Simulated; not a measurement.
**Field-gradient calculation of ZrOs**

The run: field-gradient calculation of ZrOs (Cmmm, 2 atoms in the cell). Method and program: DFT, PBE, PAW with the program's default frozen-core files, scalar-relativistic, no spin polarisation.

The structure derives from an entry of the Crystallography Open Database. It belongs to a series of runs on one base structure; here: xy shear strain of +1 %, PAW files. Figures and captions count atoms from 1; the log counts them from 0 in places.

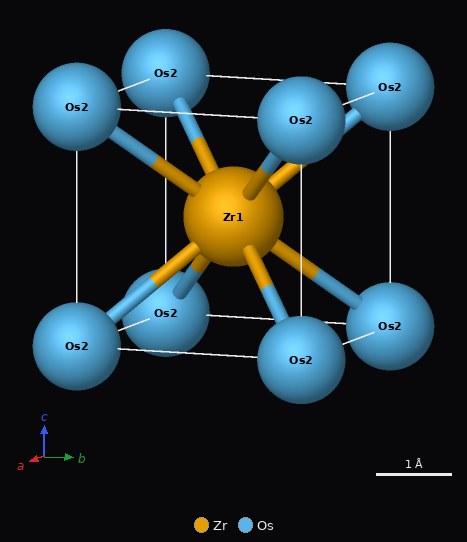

Figure 1. The input geometry (ball-and-stick view of the cell of the calculation, seen slightly off an axis; atoms are numbered from 1 in the order of the input).

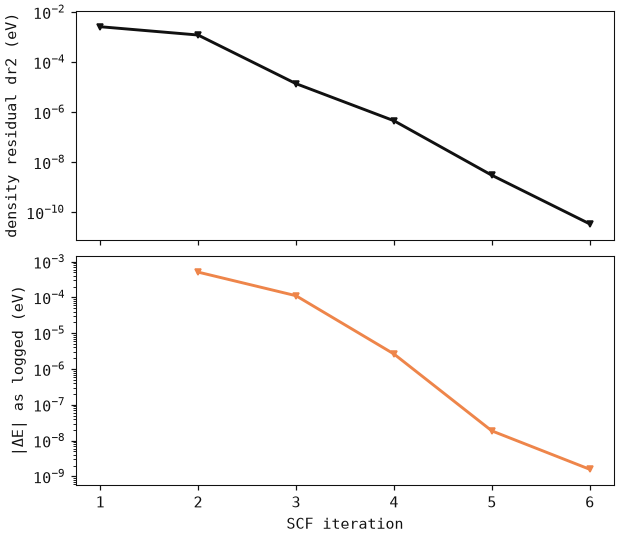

Figure 2. Convergence of the self-consistent field: density residual dr2 and size of the energy change against the SCF iteration. The residual falls at every step.

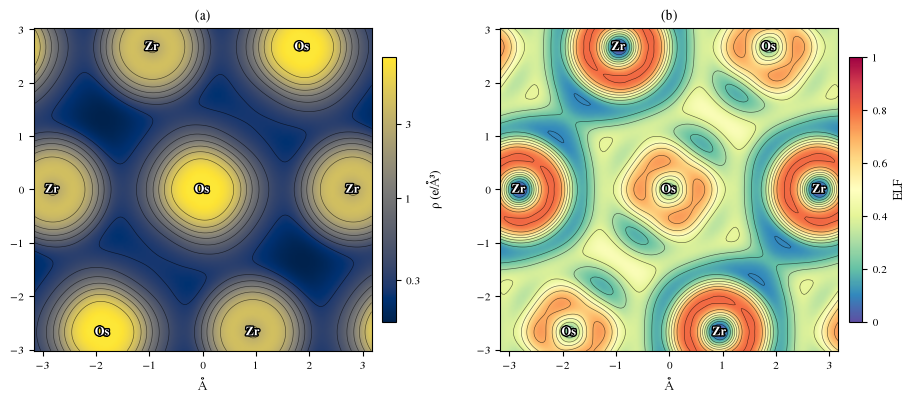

Figure 3. (a) valence electron density; (b) electron localisation function on the (111) plane of the conventional cell. The section cuts through Zr and Os sites. Zr–Os (2.82 Å): ρ is about 0.34 e/Å³ halfway; the ELF is about 0.30 at the midpoint (no shared electron pair). Away from the nuclei the density in this plane falls to 0.16 e/Å³ at its lowest. The strong features right at Zr and Os lie inside the PAW spheres (semicore, d or f shells) and say nothing about bonding. In a PAW calculation such maps are meaningful between the atoms, not at the nuclei.

The input that produced these results follows, with the program's output.

## The input
```yaml
crystal:
  lattice:
    - [3.263, 0.016315, 0.0]
    - [0.016315, 3.263, 0.0]
    - [0.0, 0.0, 3.263]
  atoms:
    - { symbol: Zr, position: [0.5, 0.5, 0.5] }
    - { symbol: Os, position: [0.0, 0.0, 0.0] }
kpoints:
  mp_grid: { grid: [13, 13, 13] }
scf:
  occupations: { method: fermi_dirac, width: 0.03 }
hamiltonian:
  xc: pbe
  pseudopotentials: { kind: paw }
output:
  forces: true
  stress: true
  eigenvalues: true
  efg: { contact_densities: true }
  write_density: true
  write_potential: true
  elf: true
  volumetric_format: npy
```

Launched with:
```bash
dft run input.yaml --threads 1 --pin off --max-ram 2048MiB --backend cpu --events-out ev --progress --plain --runs-dir out
```

## Output
```
Zr, Os: output.efg is read without spin–orbit coupling, which moves field gradients at and beside such atoms by some per cent and up to a factor of two; PAW files take it under magnetization.noncollinear and magnetization.spin_orbit
Engine: dft, aarch64-unknown-linux-gnu
Pseudopotentials: kind: paw
Pseudopotential: Zr, paw, valence charge 12, recommended cutoff 420 eV (normal), Zr.paw
Pseudopotential: Os, paw, valence charge 16, recommended cutoff 420 eV (normal), Os.paw
Functional definition: PBE
  parameter kappa = 0.804
  parameter beta = 0.06672455060314922
  exchange = pbe_x(kappa = kappa, mu = beta*pi^2/3)
  correlation = pbe_c(beta = beta)
Crystal: 2 atoms, lattice volume = 34.741 Å³
Basis set: ecut = 420 eV, 691 PW (Γ), exchange–correlation on 48×48×48 points (8 copies of the dense FFT grid, shifted against one another)
Bands: 18, of which v1, the nominal top of the filled ones, is band 14 counted from 1 (13 counted from 0)
Symmetry: 8 space group operations
Space group: Cmmm (ITA 65), of the structure as read, at distance tolerance 3.3e-5 Å
k-points: 343 of 2197
Non-local potential: Zr, projectors of the file, l = 0: 3, l = 1: 2, l = 2: 2, l = 3: 2
Non-local potential: Os, projectors of the file, l = 0: 3, l = 1: 2, l = 2: 2, l = 3: 1
PAW form: soft (Blöchl's): semilocal exchange-correlation on the pseudo side does not see the compensation charge
PAW one-centre angular grid: Zr, 590 points (default); XC on 64 Gauss nodes
PAW one-centre angular grid: Os, 590 points (default); XC on 64 Gauss nodes
Initial density: superposition of atomic densities (neutral atoms: chi_scale 0, normalization atom), corrected by the library's trained network
Initial wavefunctions: pseudopotential atomic-orbital guess
Functional: x = pbe(κ = 0.804, μ = 0.2195149727645171), c = pbe(β = 0.06672455060314922)
SCF iter   1: F=—  HF=-15569.459336 eV  |F-HF|=—  |Δ(HF+E_count)|=         —  Δρ=2.67e-3  dr2=2.60e-3  ethr=1.77e-3  ⟨swp⟩=4.3  Hψ=25339  notcnv=0
preconditioner: auto → none  [metal: Δε(μ)=0.037 eV  Ē_g=5.219 eV  σ=0.030 eV  W_gap=0.29  n_scr=6 (ndim 8)  ℏωp=21.8 eV  f_vac=0.000  D(μ)=0.67/eV (n_scr^D=0)  sad-step TF]
SCF iter   2: F=—  HF=-15569.459848 eV  |F-HF|=—  |Δ(HF+E_count)|=   5.12e-4  Δρ=1.64e-3  dr2=1.21e-3  ethr=9.30e-6  ⟨swp⟩=2.0  Hψ=10107  notcnv=0
SCF iter   3: F=—  HF=-15569.459736 eV  |F-HF|=—  |Δ(HF+E_count)|=   1.12e-4  Δρ=1.77e-4  dr2=1.38e-5  ethr=4.33e-6  ⟨swp⟩=2.0  Hψ=6795  notcnv=0
SCF iter   4: F=—  HF=-15569.459733 eV  |F-HF|=—  |Δ(HF+E_count)|=   2.64e-6  Δρ=4.24e-5  dr2=4.56e-7  ethr=4.92e-8  ⟨swp⟩=2.0  Hψ=7784  notcnv=0
iter 5 did not close the SCF: its close was put off for the readings that it lacked (scf_convergence_deferred on its scf_iter line)
SCF iter   5: F=-15569.459733 eV  HF=-15569.459733 eV  |F-HF|=1.20e-9  |Δ(HF+E_count)|=   1.87e-8  Δρ=4.67e-6  dr2=3.02e-9  ethr=1.63e-9  ⟨swp⟩=2.7  Hψ=10765  notcnv=0
SCF iter   6: F=-15569.459733 eV  HF=-15569.459733 eV  |F-HF|=1.64e-11  |Δ(HF+E_count)|=   1.58e-9  Δρ=4.66e-7  dr2=3.44e-11  ethr=1.08e-11  ⟨swp⟩=4.1  Hψ=31325  notcnv=0
SCF 1 converged in 6 iterations: F = -15569.459733 eV  dr2 = 3.44e-11
  greatest PAW one-centre occupation: 1.000 electrons in one spin orbital (limit 2), on the Os atom at site 1 (counted from 0), in its partial waves of l = 0
SCF converged after 6 iterations
Free energy (F): -15569.459733 eV
Harris-Foulkes:  -15569.459733 eV  (|F-HF|=1.64e-11)
Internal energy: -15569.457774 eV  (E = F + TS)
E sigma→0 (E₀):  -15569.458754 eV
Entropy (-TS):   -0.001959 eV (-0.979 meV/atom)
Fermi energy:    19.883274 eV
--- Per-component energies (eV) ---
  E_band       = -182.545461
  E_kinetic    = 898.986828
  E_local      = -1540.564509  (includes V_loc(G=0)·N_el)
  E_nonlocal   = 76.842163
  E_hartree    = 574.402803
  E_xc         = -429.870782
  E_vxc        = -476.909311  (∫ρ·V_xc dr)
  E_paw        = -11965.576818  (= ΣΔE_a)
  E_vpaw       = -289.706310  (= ΣTr[D̂ρ^β])
  E_aug_tail   = -0.000050  (compensation charges beyond the density's cutoff)
  E_ewald      = -3183.677409
  E_smearing   = -0.001959  (= −TS)
  E_closure    = 0.000000  (closes the sum)
  Σ components = -15569.459733   (vs F -15569.459733, Δ=0.00e0)
--- Forces (eV/Å), atoms counted from 1 ---
  atom   1  Zr    -0.00000000     0.00000000    -0.00000000
  atom   2  Os     0.00000000     0.00000000     0.00000000
  max |Σ_I F_I| component: 2.68e-29 eV/Å
--- Stress (GPa, compression-positive) ---
        3.856585      -0.934325       0.000000
       -0.934325       3.856585      -0.000000
        0.000000      -0.000000       3.889566
  P = ⅓ Tr σ = 3.8676 GPa (38.676 kbar)
--- PAW observables at the nuclei: V_zz in 10²¹ V/m², potentials from the cell's mean, atoms counted from 1 ---
  atom   1  Zr V_zz =    +0.120758   η = 0.8483   by run symmetry: allowed
            electrostatic potential = -5936.552274 V   contact ρ = 490534.706469 e/Å³
  atom   2  Os V_zz =    +0.665917   η = 0.9401   by run symmetry: allowed
            electrostatic potential = -15461.503612 V   contact ρ = 10311592.758827 e/Å³
--- Band table (eV; the first three rows and the last of 343) ---
  k-point 0: bands = ["-66.0282", "-28.8607", "-25.4526", "-25.4492", "-25.4459", "-6.7261", "-6.7229", "-6.7196", "11.9097", "14.6936", "14.6947", "18.2253", "18.2848", "18.3476", "22.0301", "22.0320", "24.9920", "25.0651"]
  k-point 1: bands = ["-66.0281", "-28.8597", "-25.4521", "-25.4520", "-25.4454", "-6.7544", "-6.7254", "-6.7187", "12.0401", "14.7551", "14.7977", "18.2125", "18.3251", "18.3284", "21.8593", "22.0895", "24.4597", "24.5841"]
  k-point 2: bands = ["-66.0277", "-28.8569", "-25.4594", "-25.4507", "-25.4440", "-6.8408", "-6.7236", "-6.7161", "12.4194", "14.9339", "15.0897", "18.1829", "18.2808", "18.4417", "21.3908", "22.2315", "23.4931", "23.5828"]
  k-point 342: bands = ["-66.0215", "-28.7424", "-25.5148", "-25.5124", "-25.5100", "-7.1190", "-7.1183", "-7.1166", "16.7936", "16.9225", "16.9545", "17.7153", "17.7573", "17.7836", "20.5508", "20.5533", "24.0864", "25.0204"]
```

## File rho_z.tsv
```
# z_ang	rho[e/angstrom^3]
# format = dft-planar-average/11
# lattice	3.263000000	0.016315000	0.000000000
# lattice	0.016315000	3.263000000	0.000000000
# lattice	0.000000000	0.000000000	3.263000000
# sites	2
# site	40	1.639657500	1.639657500	1.631500000
# site	76	0.000000000	0.000000000	0.000000000
0.000000	1.273252e0
0.135958	1.243649e0
0.271917	1.141874e0
0.407875	9.615599e-1
0.543833	7.453058e-1
0.679792	5.681941e-1
0.815750	4.867016e-1
0.951708	5.080619e-1
1.087667	5.994721e-1
1.223625	7.122198e-1
1.359583	7.994974e-1
1.495542	8.421217e-1
1.631500	8.526600e-1
1.767458	8.421217e-1
1.903417	7.994974e-1
2.039375	7.122198e-1
2.175333	5.994721e-1
2.311292	5.080619e-1
2.447250	4.867016e-1
2.583208	5.681941e-1
2.719167	7.453058e-1
2.855125	9.615599e-1
2.991083	1.141874e0
3.127042	1.243649e0
```

## File v_z.tsv
```
# z_ang	v_es[eV]	v_tot[eV]
# format = dft-planar-average/11
# xc	pbe
# density_cutoff_ev	1680
# datasets	Zr=:simpson_from_first_knot:soft	Os=:simpson_from_first_knot:soft
# lattice	3.263000000	0.016315000	0.000000000
# lattice	0.016315000	3.263000000	0.000000000
# lattice	0.000000000	0.000000000	3.263000000
# sites	2
# site	40	1.639657500	1.639657500	1.631500000
# site	76	0.000000000	0.000000000	0.000000000
0.000000	7.074175e0	-7.109319e0
0.135958	7.382454e0	-6.728606e0
0.271917	8.221051e0	-5.639307e0
0.407875	9.395294e0	-3.989743e0
0.543833	1.067117e1	-2.105933e0
0.679792	1.176628e1	-4.891261e-1
0.815750	1.225367e1	2.767142e-1
0.951708	1.171474e1	-2.673874e-1
1.087667	1.019342e1	-2.021351e0
1.223625	8.249940e0	-4.283771e0
1.359583	6.490146e0	-6.301712e0
1.495542	5.280489e0	-7.655247e0
1.631500	4.850640e0	-8.129918e0
1.767458	5.280489e0	-7.655247e0
1.903417	6.490146e0	-6.301712e0
2.039375	8.249940e0	-4.283771e0
2.175333	1.019342e1	-2.021351e0
2.311292	1.171474e1	-2.673874e-1
2.447250	1.225367e1	2.767142e-1
2.583208	1.176628e1	-4.891261e-1
2.719167	1.067117e1	-2.105933e0
2.855125	9.395294e0	-3.989743e0
2.991083	8.221051e0	-5.639307e0
3.127042	7.382454e0	-6.728606e0
```

## Summary

```tsv
quantity	value
outcome	converged
space group (tolerance 0.01 Å)	Cmmm (65)
electrons treated	28
free energy	−15569.4597 eV
Fermi energy	19.883 eV
pressure	3.87 GPa
field gradient V_zz (10²¹ V/m²)	Zr 0.12, Os 0.67
largest force (length of the vector)	under 0.001 eV/Å
hardware	1 thread of Arm Neoverse V2, 24 GiB of memory available, shared host
wall time	13 s
peak memory	0.49 GiB
```

## Notes

The program warns: the field gradients leave out spin–orbit coupling. Spin–orbit coupling is left out, which matters for Os.
